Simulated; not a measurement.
# Phonon branches of CuCl

Nantokite (CuCl, space group F4̄3m, No. 216), a = 5.424 Å. The phonons were computed with PBE by density-functional perturbation theory on 4 × 4 × 4 wavevectors (a plane-wave cutoff of 420 eV and 12 × 12 × 12 k-points), at the computed lattice constants. The density of states beside it is slightly smoothed.

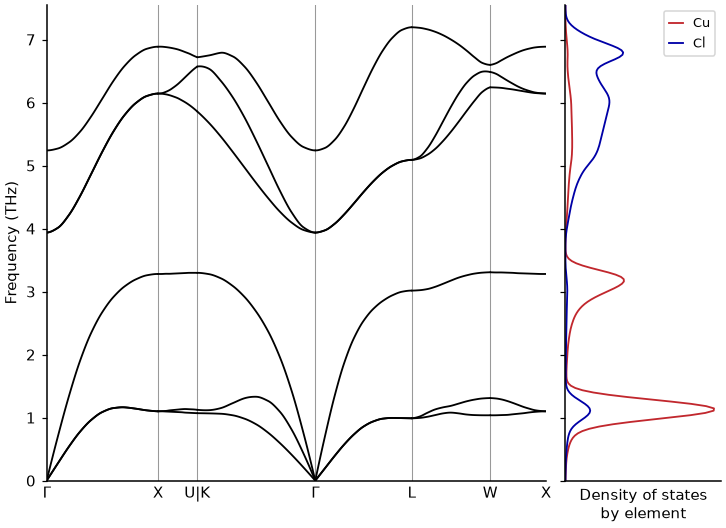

**What is the widest gap in the spectrum on these lines?** It runs from 3.31 to 3.94 THz, with three branches below it.

**What is the highest frequency on the path, in THz and in meV?** 7.20 THz, which is 29.8 meV.

**Which of the acoustic branches coincide along a line from Γ?** Along Γ–X, for example, the two lowest branches coincide: they are the transverse acoustic pair, which reaches 1.10 THz at X.

**What do the slopes of the acoustic branches at Γ tell?** The slopes of the acoustic branches next to Γ give speeds of sound towards X of 1.5 km/s for the two transverse waves and 3.8 km/s for the longitudinal one.

Cu has most of the kinetic energy under the gap (about 90 %), Cl over it (about 90 %). The LO–TO splitting is included. It puts the highest mode at Γ, approached from X, at 5.24 THz; without it all modes there would lie at 3.94 THz or below.

Measured cost: 4.3 min on 4 threads of Arm Neoverse V1, shared host (DFPT phonons, PBE, CuCl, 2 atoms, k-mesh 12×12×12, cutoff 420 eV, q-mesh 4×4×4).
